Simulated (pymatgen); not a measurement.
# GeBr₂: powder lines when the lattice is scaled

GeBr₂ (space group P4₂/mnm, No. 136), a = 6.686 Å and c = 4.093 Å (computed by DFT). Kinematic patterns for Cu Kα radiation (1.5418 Å), computed for this cell and for copies with all axes scaled by −2.0 % and +1.0 %.

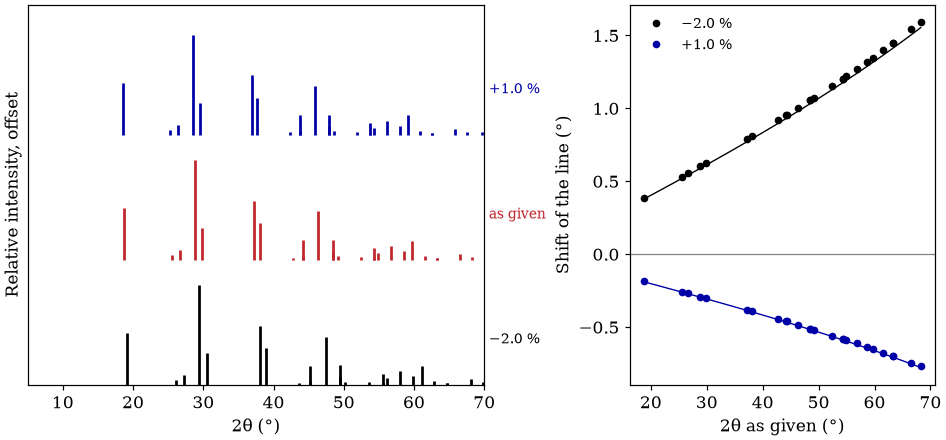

When every axis shrinks by 2.0 %, (110) at 18.77° moves by 0.39° and (322) at 68.25° by 1.59°. Differentiating Bragg's law gives Δ(2θ) = −2 tan θ · Δd/d (the curves on the right), so the same strain shifts lines at high angles most. That's why lattice constants are best taken from them. The structure is taken as given: this run doesn't tell whether it is the form that the compound takes at room conditions.

Run times and hardware (pymatgen, X-ray powder pattern, GeBr2): 3 runs, 1.4 to 2 s each, on 1 thread of Intel Xeon 6975P-C (Granite Rapids), shared host.
